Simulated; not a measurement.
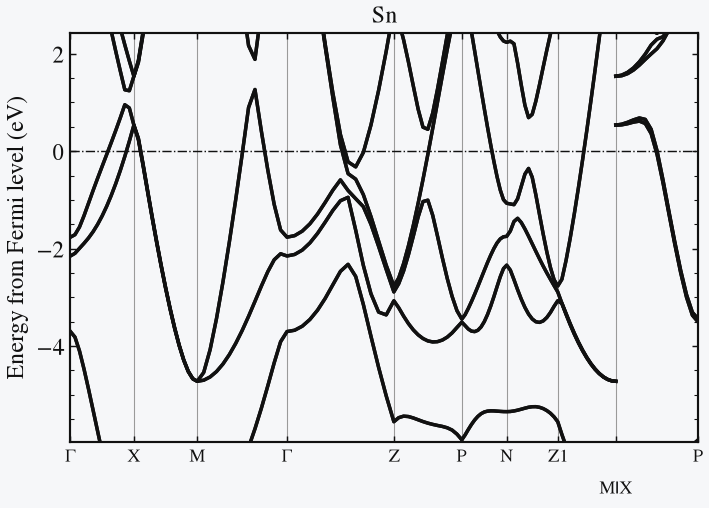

Band structure. Energies are counted from the Fermi level.

### Which Bravais lattice do the labels of the path belong to?

A body-centred tetragonal lattice: the path Γ–X–M–Γ–Z–P–N–Z1–M|X–P runs through the special points of its Brillouin zone.

Structure: Sn, space group I4_1/amd, 2 atoms in the primitive cell; a = 5.880 Å, c = 3.199 Å (tetragonal axes).

PBE, built-in PAW, spin-orbit coupling, no magnetisation, 9×9×9 k mesh, 420 eV cutoff, Fermi-Dirac smearing of 0.05 eV.

### Is there a gap at the Fermi level?

A metal: 8 spinor bands cross the Fermi level along this path (the two partners of a degenerate pair count as two).

### On which lines of the path do bands cross the Fermi level?

Bands cross the Fermi level on Γ–X, X–M, M–Γ, Γ–Z, Z–P, P–N, Z1–M and X–P, and not on N–Z1.

The k mesh is thin for a metal, so its Fermi level is uncertain. In reduced coordinates of the cell that was run, X is (0, 0, 0.5), M is (−0.5, 0.5, 0.5), Z is (0.324, 0.324, −0.324), P is (0.25, 0.25, 0.25), N is (0, 0.5, 0) and Z1 is (−0.324, 0.676, 0.324).

The PBE band structure with spin-orbit coupling behind this (2 atoms in its input) took 24 s (wall time) on 2 threads of Arm Neoverse V2, with a peak memory of 0.56 GiB. The host was shared with other jobs. The program was a development build.
